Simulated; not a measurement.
Run report: Li, single-point calculation

Li (Im-3m, 1 atom in the cell), computed with DFT PBE, scalar-relativistic, plane waves, PAW, no spin polarisation.

The structure derives from an entry of the Crystallography Open Database. It belongs to a series of runs on one base structure; here: volume × 0.91. Figures and captions count atoms from 1; the log counts them from 0 in places.

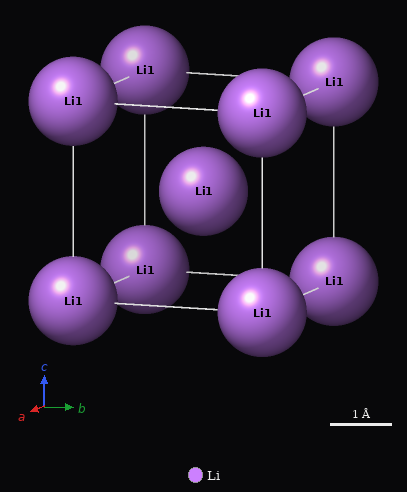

Fig. 1: The structure as given in the input (spheres-only view of the cell 2 times as large as that of the calculation, set on its symmetry axes, seen slightly off an axis; atoms are numbered from 1 in the order of the input). An atom can appear more than once, as a periodic image.

Results in brief:

- outcome: converged
- space group (tolerance 0.01 Å): Im-3m (229)
- electrons treated: 3
- free energy: −204.6793 eV
- Fermi energy: 1.341 eV
- gap on the k-point mesh: none (metallic)
- pressure: 1.59 GPa
- largest force (length of the vector): under 0.001 eV/Å
- hardware: 1 thread of Arm Neoverse V2, 24 GiB of memory available, shared host
- wall time: 1.1 s
- peak memory: 0.26 GiB

Input file:
```yaml
crystal:
  lattice:
    - [-1.6627069736, 1.6627069736, 1.6627069736]
    - [1.6627069736, -1.6627069736, 1.6627069736]
    - [1.6627069736, 1.6627069736, -1.6627069736]
  atoms:
    - { symbol: Li, position: [0.0, 0.0, 0.0] }
basis:
  ecutwfc: 420
kpoints:
  mp_grid: { grid: [16, 16, 16] }
hamiltonian:
  xc: pbe
scf:
  occupations: { method: gaussian, width: 0.1 }
output:
  forces: true
  stress: true
  eigenvalues: true
  write_density: true
  write_potential: true
  elf: true
  volumetric_format: npy
```

Launched with:
```bash
dft run input.yaml --threads 1 --pin off --max-ram 2560MiB --backend cpu --events-out ev --progress --plain --runs-dir out
```

What the program printed:
```
Engine: dft, aarch64-unknown-linux-gnu
Pseudopotentials: kind: paw
Pseudopotential: Li, paw, valence charge 3, recommended cutoff 420 eV (normal), Li.paw
Functional definition: PBE
  parameter kappa = 0.804
  parameter beta = 0.06672455060314922
  exchange = pbe_x(kappa = kappa, mu = beta*pi^2/3)
  correlation = pbe_c(beta = beta)
Crystal: 1 atoms, lattice volume = 18.387 Å³
Basis set: ecut = 420 eV, 369 PW (Γ), exchange–correlation on 40×40×40 points (8 copies of the dense FFT grid, shifted against one another)
Bands: 6, of which v1, the nominal top of the filled ones, is band 2 counted from 1 (1 counted from 0)
Symmetry: 48 space group operations
Space group: Im-3m (ITA 229), of the structure as read, at distance tolerance 2.6e-5 Å
k-points: 145 of 4096
Non-local potential: Li, projectors of the file, l = 0: 3, l = 1: 2, l = 2: 1
PAW form: soft (Blöchl's): semilocal exchange-correlation on the pseudo side does not see the compensation charge
PAW one-centre angular grid: Li, 110 points (default); XC on 64 Gauss nodes
Initial density: superposition of atomic densities (neutral atoms: chi_scale 0, normalization atom), corrected by the library's trained network
Initial wavefunctions: pseudopotential atomic-orbital guess
Functional: x = pbe(κ = 0.804, μ = 0.2195149727645171), c = pbe(β = 0.06672455060314922)
SCF iter   1: F=—  HF=-204.679335 eV  |F-HF|=—  |Δ(HF+E_count)|=         —  Δρ=1.22e-4  dr2=4.51e-7  ethr=1.77e-3  ⟨swp⟩=4.1  Hψ=6775  notcnv=0
preconditioner: auto → none  [metal: Δε(μ)=0.020 eV  Ē_g=11.382 eV  σ=0.100 eV  W_gap=0.11  n_scr=0 (ndim 8)  ℏωp=8.7 eV  f_vac=0.000  D(μ)=0.58/eV (n_scr^D=0)]
SCF iter   2: F=—  HF=-204.679333 eV  |F-HF|=—  |Δ(HF+E_count)|=   2.10e-6  Δρ=5.89e-5  dr2=1.09e-7  ethr=1.50e-8  ⟨swp⟩=2.0  Hψ=2252  notcnv=0
iter 3 did not close the SCF: its close was put off for the readings that it lacked (scf_convergence_deferred on its scf_iter line)
SCF iter   3: F=-204.679333 eV  HF=-204.679333 eV  |F-HF|=7.06e-9  |Δ(HF+E_count)|=   1.16e-7  Δρ=4.83e-6  dr2=2.12e-9  ethr=3.62e-9  ⟨swp⟩=2.0  Hψ=1030  notcnv=0
iter 4 did not close the SCF: its close was put off for the readings that it lacked (scf_convergence_deferred on its scf_iter line)
SCF iter   4: F=-204.679333 eV  HF=-204.679333 eV  |F-HF|=1.35e-10  |Δ(HF+E_count)|=   7.75e-9  Δρ=1.48e-6  dr2=1.13e-10  ethr=7.06e-11  ⟨swp⟩=2.0  Hψ=1029  notcnv=0
iter 5 did not close the SCF: its close was put off for the readings that it lacked (scf_convergence_deferred on its scf_iter line)
SCF iter   5: F=-204.679333 eV  HF=-204.679333 eV  |F-HF|=6.39e-12  |Δ(HF+E_count)|=  1.82e-10  Δρ=3.19e-7  dr2=9.75e-12  ethr=3.76e-12  ⟨swp⟩=2.0  Hψ=1030  notcnv=0
SCF iter   6: F=-204.679333 eV  HF=-204.679333 eV  |F-HF|=0.00e0  |Δ(HF+E_count)|=  5.29e-12  Δρ=1.38e-8  dr2=2.09e-14  ethr=1.00e-12  ⟨swp⟩=3.6  Hψ=3117  notcnv=0
SCF 1 converged in 6 iterations: F = -204.679333 eV  dr2 = 2.09e-14
  greatest PAW one-centre occupation: 1.000 electrons in one spin orbital (limit 2), on the Li atom at site 0 (counted from 0), in its partial waves of l = 0
```

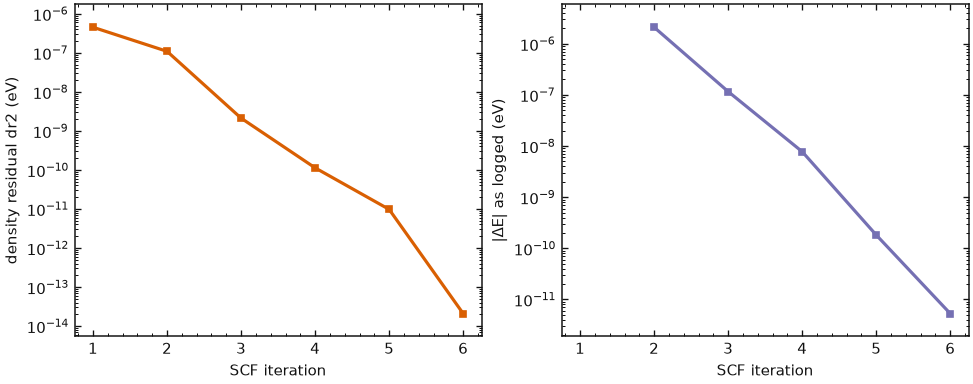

Fig. 2: Convergence of the self-consistent field: density residual dr2 and size of the energy change against the SCF iteration. The residual falls at every step.

```
SCF converged after 6 iterations
Free energy (F): -204.679333 eV
Harris-Foulkes:  -204.679333 eV  (|F-HF|=0.00e0)
Internal energy: -204.676454 eV  (E = F + TS)
E sigma→0 (E₀):  -204.677894 eV
Entropy (-TS):   -0.002879 eV (-2.879 meV/atom)
Fermi energy:    1.340998 eV
--- Per-component energies (eV) ---
  E_band       = -90.040068
  E_kinetic    = 21.553587
  E_local      = -129.142588  (includes V_loc(G=0)·N_el)
  E_nonlocal   = -33.197002
  E_hartree    = 38.272330
  E_xc         = -10.225017
  E_vxc        = -13.168221  (∫ρ·V_xc dr)
  E_paw        = -21.024351  (= ΣΔE_a)
  E_vpaw       = -12.630522  (= ΣTr[D̂ρ^β])
  E_aug_tail   = 0.000022  (compensation charges beyond the density's cutoff)
  E_ewald      = -70.913434
  E_smearing   = -0.002879  (= −TS)
  E_closure    = -0.000000  (closes the sum)
  Σ components = -204.679333   (vs F -204.679333, Δ=0.00e0)
--- Forces (eV/Å), atoms counted from 1 ---
  atom   1  Li     0.00000000     0.00000000    -0.00000000
  max |Σ_I F_I| component: 8.73e-33 eV/Å
--- Stress (GPa, compression-positive) ---
        1.594088       0.000000      -0.000000
       -0.000000       1.594088      -0.000000
        0.000000      -0.000000       1.594088
  P = ⅓ Tr σ = 1.5941 GPa (15.941 kbar)
--- Band table (eV; the first three rows and the last of 145) ---
  k-point 0: bands = ["-45.0037", "-2.3498", "17.0122", "17.0122", "17.0122", "21.9751"]
  k-point 1: bands = ["-45.0026", "-2.2733", "16.4667", "16.5992", "16.8681", "20.7260"]
  k-point 2: bands = ["-44.9995", "-2.0434", "14.8767", "15.7271", "16.4605", "19.6126"]
  k-point 144: bands = ["-44.9565", "7.2337", "7.2337", "7.2337", "9.5695", "9.5695"]
```

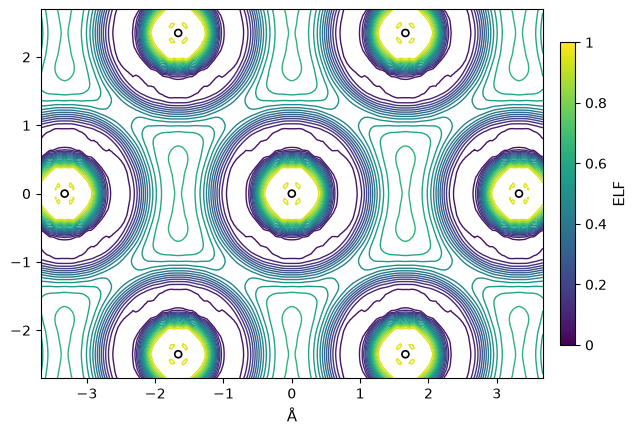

Fig. 3: Electron localisation function on the (101) plane of the conventional cell. Circles mark the nuclei in the plane (Li). Li–Li (2.88 Å): the ELF is about 0.50 at the midpoint, as expected for metallic bonding. The strong features right at Li lie inside the PAW spheres (semicore, d or f shells) and say nothing about bonding. The fields are those of the smooth PAW valence density.

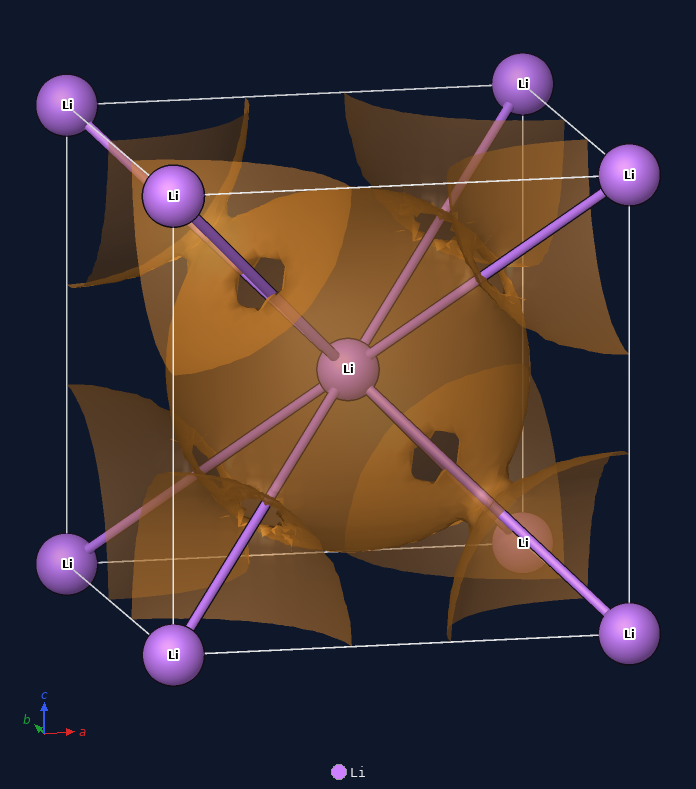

Fig. 4: Isosurface of the electron localisation function at 0.5 (orange), seen slightly off an axis. Only the valence region is drawn (cores and ρ < 0.01 e/Å³ removed). Sticks mark near contacts. The outline is the cell set on symmetry axes. The ELF exceeds this value in one network that runs through the whole crystal, counted in one cell of 2 atoms. Along the contacts the grid gives the following. Li–Li (2.88 Å): the ELF is about 0.50 at the midpoint, which marks metallic bonding.
